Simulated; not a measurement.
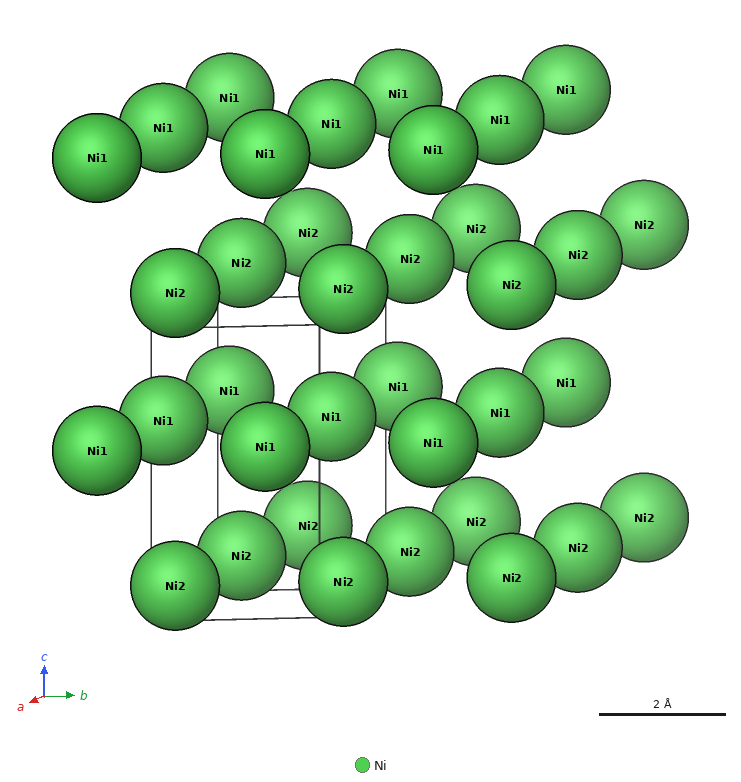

*The input geometry (spheres-only view of the cell of the calculation, repeated 3 × 3 × 2, seen slightly off an axis; atoms are numbered from 1 in the order of the input).*

## Single-point calculation of Ni

The run: single-point calculation of Ni (P6₃/mmc, 2 atoms in the cell). Method and program: DFT, PBE, plane waves, PAW, spin-polarised.

The structure was made by swapping elements on the sites of another compound; it need not be a known phase. Figures and captions count atoms from 1; the log counts them from 0 in places.

Input file
```yaml
crystal:
  lattice:
    - [2.7103869121, 0.0, 0.0]
    - [-1.355193456, 2.3472639199, 0.0]
    - [0.0, 0.0, 4.7729336104]
  atoms:
    - { symbol: Ni, position: [0.66666667, 0.33333333, 0.75], spin: 0.89 }
    - { symbol: Ni, position: [0.33333333, 0.66666667, 0.25], spin: 0.89 }
kpoints:
  mp_grid: { grid: [18, 18, 10] }
hamiltonian:
  xc: pbe
scf:
  occupations: { method: gaussian, width: 0.1 }
  convergence: { dr2_threshold: 1.0e-08 }
  mixing: { algorithm: msr1, beta: 0.2, ndim: 2 }
output:
  forces: true
  eigenvalues: true
  stress: true
magnetization:
  spin_polarized: true
```

Machine: 1 thread of an x86-64 CPU, shared host.

Launch command:
```bash
dft run input.yaml --threads 1 --pin off --max-ram 1331MiB --backend cpu --events-out ev --progress --plain --runs-dir out
```

Output
```
Warning: output.stress: scf.convergence.dr2_threshold = 1e-8 eV is looser than the 2e-10 eV advised for a printed stress (1e-10 eV for each atom of the cell: 2). What an SCF threshold leaves in a stress goes as its square root, and in the free energy as the threshold itself, and one threshold admits the most on a small cell: of the crystals measured, under no hybrid functional and no lock of the moments, on runs that ended without the residual-converged pass, on stresses that held no estimate of that error, the worst erred by over 100 MPa in a component at 1e-7 eV an atom and by under 5 at 1e-10. Set scf.convergence.dr2_threshold to 2e-10 eV or tighter. The threshold is an SCF's pass mark: one that does not reach it within its budget of iterations ends unconverged, or closes short of it on a stop that the run arms, and scf.convergence.dr2_threshold's page says what that costs each kind of run
Engine: dft, x86_64-unknown-linux-gnu
Pseudopotentials: kind: paw
Pseudopotential: Ni, paw, valence charge 18, recommended cutoff 420 eV (normal), Ni.paw
Functional definition: PBE
  parameter kappa = 0.804
  parameter beta = 0.06672455060314922
  exchange = pbe_x(kappa = kappa, mu = beta*pi^2/3)
  correlation = pbe_c(beta = beta)
Crystal: 2 atoms, lattice volume = 30.365 Å³
Basis set: ecut = 420 eV, 597 PW (Γ), exchange–correlation on 40×40×64 points (8 copies of the dense FFT grid, shifted against one another)
Bands: 23, of which v1, the nominal top of the filled ones, is band 18 counted from 1 (17 counted from 0)
Symmetry: 24 space group operations
Space group: P63/mmc (ITA 194), of the structure as read, at distance tolerance 3.1e-5 Å
Magnetic group: BNS 194.263 (UNI 1493), of the structure as read, at distance tolerance 3.1e-5 Å
k-points: 222 of 3240
Non-local potential: Ni, projectors of the file, l = 0: 3, l = 1: 2, l = 2: 3, l = 3: 1
PAW form: soft (Blöchl's): semilocal exchange-correlation on the pseudo side does not see the compensation charge
PAW one-centre angular grid: Ni, 590 points (default); XC on 64 Gauss nodes
Initial density: superposition of atomic densities (chi_scale 0.1, normalization cell)
Starting moments: Σ|m| = 1.78 μB on 2 of 2 sites
Initial wavefunctions: pseudopotential atomic-orbital guess
Functional: x = pbe(κ = 0.804, μ = 0.2195149727645171), c = pbe(β = 0.06672455060314922)
iter 1 solved again at ethr=6.27e-5 eV; its pass at ethr=3.10e-3 eV (dr2=2.26e-2 eV) is discarded
SCF iter   1: F=—  HF=-11676.666401 eV  |F-HF|=—  |Δ(HF+E_count)|=         —  Δρ=2.75e-2 (↑2.75e-2 ↓2.28e-2)  dr2=2.25e-2  dr2_m=1.60e-1  M=1.834 μB ∫|m|=1.990 μB  β_m=0.20  ethr=6.27e-5  ⟨swp⟩=1.2  Hψ=50858  notcnv=0
Mixer restart at iter 1: flushing history
preconditioner: auto → Kerker (q_TF=auto, 2.807 Å⁻¹)  [metal: Δε(μ)=0.001 eV  Ē_g=7.261 eV  σ=0.100 eV  W_gap=0.01  n_scr=10 (ndim 2)  ℏωp=30.1 eV  f_vac=0.000  D(μ)=5.99/eV (n_scr^D=122)]
spin=Collinear: Kerker preconditioning applied to the charge; magnetization (m = ρ↑ − ρ↓) channel mixes plain (no charge-response kernel on spin).
SCF iter   2: F=—  HF=-11676.997502 eV  |F-HF|=—  |Δ(HF+E_count)|=   3.31e-1  Δρ=2.63e-2 (↑2.63e-2 ↓9.56e-3)  dr2=6.72e-2  dr2_m=7.05e-2  M=1.765 μB ∫|m|=1.939 μB  β_m=0.47  ethr=6.25e-5  ⟨swp⟩=1.0  Hψ=10212  notcnv=0
SCF iter   3: F=—  HF=-11677.731015 eV  |F-HF|=—  |Δ(HF+E_count)|=   7.34e-1  Δρ=1.90e-2 (↑1.90e-2 ↓9.90e-3)  dr2=1.41e-1  dr2_m=8.96e-3  M=1.696 μB ∫|m|=1.892 μB  β_m=0.73  ethr=6.25e-5  ⟨swp⟩=2.1  Hψ=17928  notcnv=0
SCF iter   4: F=—  HF=-11678.219329 eV  |F-HF|=—  |Δ(HF+E_count)|=   4.88e-1  Δρ=1.08e-2 (↑4.29e-3 ↓1.08e-2)  dr2=5.06e-2  dr2_m=5.91e-3  M=1.592 μB ∫|m|=1.823 μB  β_m=0.87  ethr=6.25e-5  ⟨swp⟩=2.0  Hψ=21202  notcnv=0  defer=2
SCF iter   5: F=—  HF=-11678.322362 eV  |F-HF|=—  |Δ(HF+E_count)|=   1.03e-1  Δρ=1.21e-2 (↑3.02e-3 ↓1.21e-2)  dr2=5.03e-2  dr2_m=7.50e-3  M=1.494 μB ∫|m|=1.744 μB  β_m=0.93  ethr=6.25e-5  ⟨swp⟩=2.2  Hψ=17152  notcnv=0  defer=28
SCF iter   6: F=—  HF=-11678.347299 eV  |F-HF|=—  |Δ(HF+E_count)|=   2.49e-2  Δρ=1.28e-2 (↑1.07e-2 ↓1.28e-2)  dr2=7.42e-2  dr2_m=4.49e-4  M=1.521 μB ∫|m|=1.775 μB  β_m=0.69  ethr=6.25e-5  ⟨swp⟩=2.0  Hψ=21105  notcnv=0  defer=96
SCF iter   7: F=—  HF=-11678.321228 eV  |F-HF|=—  |Δ(HF+E_count)|=   2.61e-2  Δρ=4.43e-3 (↑1.33e-3 ↓4.43e-3)  dr2=7.69e-3  dr2_m=8.77e-4  M=1.490 μB ∫|m|=1.743 μB  β_m=0.70  ethr=6.25e-5  ⟨swp⟩=2.0  Hψ=22237  notcnv=0  defer=135
SCF iter   8: F=—  HF=-11678.320273 eV  |F-HF|=—  |Δ(HF+E_count)|=   9.55e-4  Δρ=9.84e-4 (↑5.66e-4 ↓9.84e-4)  dr2=5.18e-4  dr2_m=5.52e-5  M=1.496 μB ∫|m|=1.750 μB  β_m=0.85  ethr=2.13e-5  ⟨swp⟩=1.9  Hψ=13351  notcnv=0  defer=135
SCF iter   9: F=—  HF=-11678.320382 eV  |F-HF|=—  |Δ(HF+E_count)|=   1.09e-4  Δρ=4.24e-4 (↑1.82e-4 ↓4.24e-4)  dr2=5.54e-5  dr2_m=1.03e-5  M=1.497 μB ∫|m|=1.752 μB  β_m=0.92  ethr=1.44e-6  ⟨swp⟩=2.1  Hψ=13541  notcnv=0  defer=134
SCF iter  10: F=—  HF=-11678.320395 eV  |F-HF|=—  |Δ(HF+E_count)|=   1.29e-5  Δρ=2.74e-4 (↑8.74e-5 ↓2.74e-4)  dr2=2.19e-5  dr2_m=2.77e-6  M=1.499 μB ∫|m|=1.755 μB  β_m=0.94  ethr=1.54e-7  ⟨swp⟩=2.4  Hψ=16902  notcnv=0  defer=135
SCF iter  11: F=—  HF=-11678.320403 eV  |F-HF|=—  |Δ(HF+E_count)|=   8.35e-6  Δρ=3.35e-4 (↑2.25e-4 ↓3.35e-4)  dr2=4.85e-5  dr2_m=1.15e-6  M=1.497 μB ∫|m|=1.753 μB  β_m=0.68  ethr=6.08e-8  ⟨swp⟩=2.0  Hψ=18391  notcnv=0  defer=134
SCF iter  12: F=—  HF=-11678.320390 eV  |F-HF|=—  |Δ(HF+E_count)|=   1.34e-5  Δρ=7.80e-5 (↑3.66e-5 ↓7.80e-5)  dr2=1.49e-6  dr2_m=2.50e-7  M=1.498 μB ∫|m|=1.754 μB  β_m=0.84  ethr=6.08e-8  ⟨swp⟩=2.1  Hψ=15453  notcnv=0  defer=134
SCF iter  13: F=—  HF=-11678.320390 eV  |F-HF|=—  |Δ(HF+E_count)|=   2.31e-7  Δρ=4.80e-5 (↑2.29e-5 ↓4.80e-5)  dr2=7.70e-7  dr2_m=7.25e-8  M=1.498 μB ∫|m|=1.754 μB  β_m=0.92  ethr=4.14e-9  ⟨swp⟩=1.0  Hψ=10212  notcnv=0  defer=134
SCF iter  14: F=—  HF=-11678.320391 eV  |F-HF|=—  |Δ(HF+E_count)|=   4.81e-7  Δρ=7.13e-5 (↑4.35e-5 ↓7.13e-5)  dr2=2.05e-6  dr2_m=6.03e-8  M=1.498 μB ∫|m|=1.754 μB  β_m=0.92  ethr=2.14e-9  ⟨swp⟩=2.0  Hψ=18351  notcnv=0  defer=134
SCF iter  15: F=—  HF=-11678.320390 eV  |F-HF|=—  |Δ(HF+E_count)|=   5.34e-7  Δρ=1.60e-5 (↑9.70e-6 ↓1.60e-5)  dr2=9.81e-8  dr2_m=6.51e-9  M=1.498 μB ∫|m|=1.754 μB  β_m=0.86  ethr=2.14e-9  ⟨swp⟩=2.0  Hψ=17460  notcnv=0  defer=134
SCF iter  16: F=—  HF=-11678.320390 eV  |F-HF|=—  |Δ(HF+E_count)|=   2.57e-8  Δρ=4.06e-6 (↑1.81e-6 ↓4.06e-6)  dr2=1.79e-9  dr2_m=1.37e-9  M=1.498 μB ∫|m|=1.754 μB  β_m=0.93  ethr=2.72e-10  ⟨swp⟩=2.0  Hψ=13939  notcnv=0  defer=134
SCF iter  17: F=-11678.320390 eV  HF=-11678.320390 eV  |F-HF|=1.92e-9  |Δ(HF+E_count)|=   1.42e-9  Δρ=2.57e-6 (↑1.57e-6 ↓2.57e-6)  dr2=2.10e-9  dr2_m=2.01e-10  M=1.498 μB ∫|m|=1.754 μB  ethr=4.97e-12  ⟨swp⟩=4.2  Hψ=35603  notcnv=0
SCF 1 converged in 17 iterations: F = -11678.320390 eV  dr2 = 2.10e-9
  greatest PAW one-centre occupation: 1.001 electrons in one spin orbital (limit 2), on the Ni atom at site 1 (counted from 0), in its partial waves of l = 1
```

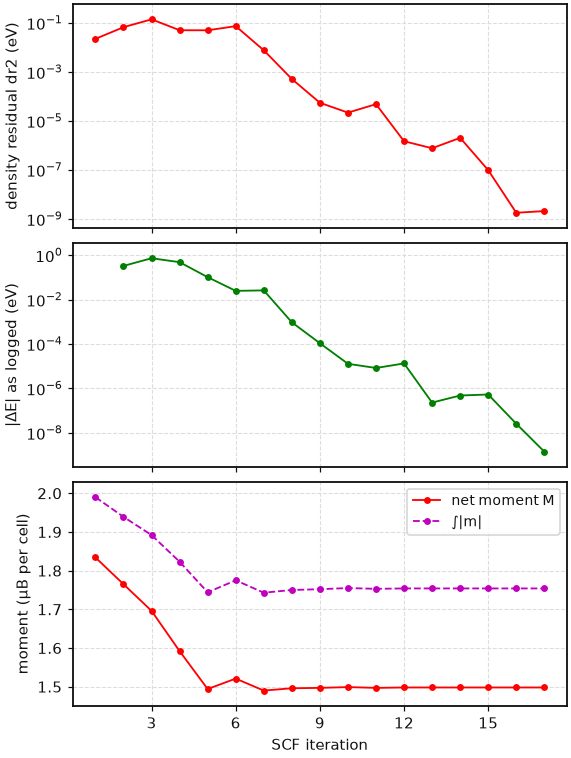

*Convergence of the self-consistent field: density residual dr2, size of the energy change and magnetic moment against the SCF iteration.*

The residual falls unevenly and jumps up by a factor of two or more 4 times on the way down. The net moment goes from 1.8 to 1.5 μB per cell.

```
SCF converged after 17 iterations
Magnetization: 1.4979 μB (18.7490 up, 17.2510 down)
Absolute magnetization: 1.7549 μB (∫|ρ↑−ρ↓|, with the PAW one-centre terms)
Spin contamination: 0.0290 ħ² per cell (⟨S²⟩ above its minimum at these occupations)
Per-site moments (μB) at R_I (Å): [(0.8030646326913843, 1.1180346012261364), (0.8030646326913844, 1.1180346012261364)]
Free energy (F): -11678.320390 eV
Harris-Foulkes:  -11678.320390 eV  (|F-HF|=1.92e-9)
Internal energy: -11678.291188 eV  (E = F + TS)
E sigma→0 (E₀):  -11678.305789 eV
Entropy (-TS):   -0.029202 eV (-14.601 meV/atom)
Fermi energy:    11.751237 eV
--- Per-component energies (eV) ---
  E_band       = -779.391240
  E_kinetic    = 555.392516
  E_local      = -7952.438550  (includes V_loc(G=0)·N_el)
  E_nonlocal   = 1280.550388
  E_hartree    = 3306.259301
  E_xc         = -163.673441
  E_vxc        = -210.613566  (∫ρ·V_xc dr)
  E_paw        = -3267.217196  (= ΣΔE_a)
  E_vpaw       = -1064.796610  (= ΣTr[D̂ρ^β])
  E_aug_tail   = 0.000980  (compensation charges beyond the density's cutoff)
  E_ewald      = -5437.165187
  E_smearing   = -0.029202  (= −TS)
  E_closure    = -0.000000  (closes the sum)
  Σ components = -11678.320390   (vs F -11678.320390, Δ=0.00e0)
--- Forces (eV/Å), atoms counted from 1 ---
  atom   1  Ni     0.00000000    -0.00000000     0.00000000
  atom   2  Ni    -0.00000000     0.00000000     0.00000000
  max |Σ_I F_I| component: 4.63e-18 eV/Å
--- Stress (GPa, compression-positive) ---
      -27.000771       0.000000       0.000000
        0.000000     -27.000771       0.000000
        0.000000       0.000000     -30.585880
  P = ⅓ Tr σ = -28.1958 GPa (-281.958 kbar)
--- Band table (eV; the first three rows and the last of 444) ---
  k-point 0 ↑: bands = ["-91.5382", "-91.5338", "-51.9251", "-51.9251", "-51.9196", "-51.9196", "-51.8671", "-51.8218", "4.7122", "8.1207", "9.6752", "9.9188", "9.9188", "10.0329", "10.0329", "10.5656", "10.5656", "10.9956", "10.9956", "11.4502", "14.4620", "30.7317", "32.2382"]
  k-point 1 ↑: bands = ["-91.5381", "-91.5339", "-51.9250", "-51.9250", "-51.9197", "-51.9197", "-51.8660", "-51.8229", "4.7810", "8.0634", "9.6668", "9.9161", "9.9161", "10.0261", "10.0261", "10.5818", "10.5818", "10.9893", "10.9893", "11.0727", "15.0330", "29.5661", "32.2606"]
  k-point 2 ↑: bands = ["-91.5378", "-91.5342", "-51.9246", "-51.9246", "-51.9201", "-51.9201", "-51.8628", "-51.8261", "4.9858", "7.8626", "9.6440", "9.9107", "9.9107", "10.0073", "10.0073", "10.4215", "10.6262", "10.6262", "10.9700", "10.9700", "16.2917", "27.5520", "32.3131"]
  k-point 221 ↓: bands = ["-90.5413", "-90.5413", "-50.9882", "-50.9882", "-50.9862", "-50.9862", "-50.9053", "-50.9053", "9.9988", "9.9988", "10.0019", "10.0019", "10.3756", "10.3756", "11.0853", "11.0853", "11.8730", "11.8730", "16.5064", "16.5064", "17.6248", "17.6248", "18.4638"]
```

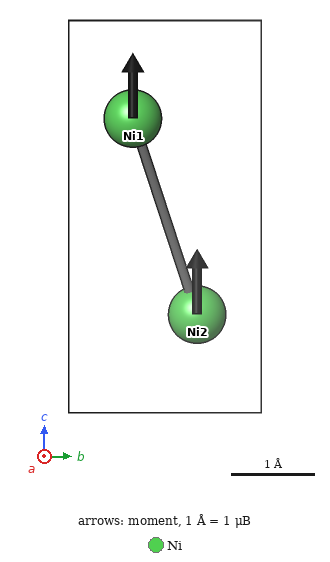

*Magnetic moments of the sites as black arrows (ball-and-stick view of the cell of the calculation, along the a axis; atoms are numbered from 1 in the order of the input); small moments hardly show. The run is collinear, so the axis drawn is arbitrary.*

Site moments: Ni1, Ni2 (0.80 μB). They are counted near the atoms and needn't add up to the moment of the cell.

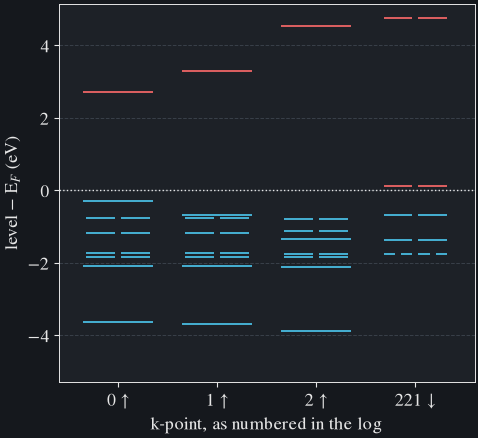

*Kohn–Sham levels near the Fermi level (dotted) at the few k-points that the log prints; levels within 0.02 eV of each other stand side by side.*

The system is metallic on the full mesh.

Key numbers

| quantity | value |
| --- | --- |
| outcome | converged |
| space group (tolerance 0.01 Å) | P6₃/mmc (194) |
| electrons treated | 36 |
| free energy | −11678.3204 eV |
| Fermi energy | 11.751 eV |
| gap on the k-point mesh | none (metallic) |
| net moment of the cell | 1.50 μB |
| integrated absolute moment | 1.75 μB |
| pressure | −28.20 GPa |
| largest force (length of the vector) | under 0.001 eV/Å |
| wall time | 12 s |
| peak memory | 0.56 GiB |

Settings chosen away from the usual ones: scf.convergence.dr2_threshold set to 1e-08; scf.mixing.algorithm set to msr1; scf.mixing.beta set to 0.2; scf.mixing.ndim set to 2; hamiltonian.xc set to pbe (from pbesol); basis.ecutwfc removed. Warnings of the run: the SCF threshold is looser than advised for the printed stress. The cell is under a tension of 28 GPa at this level, so it is not at its equilibrium volume.
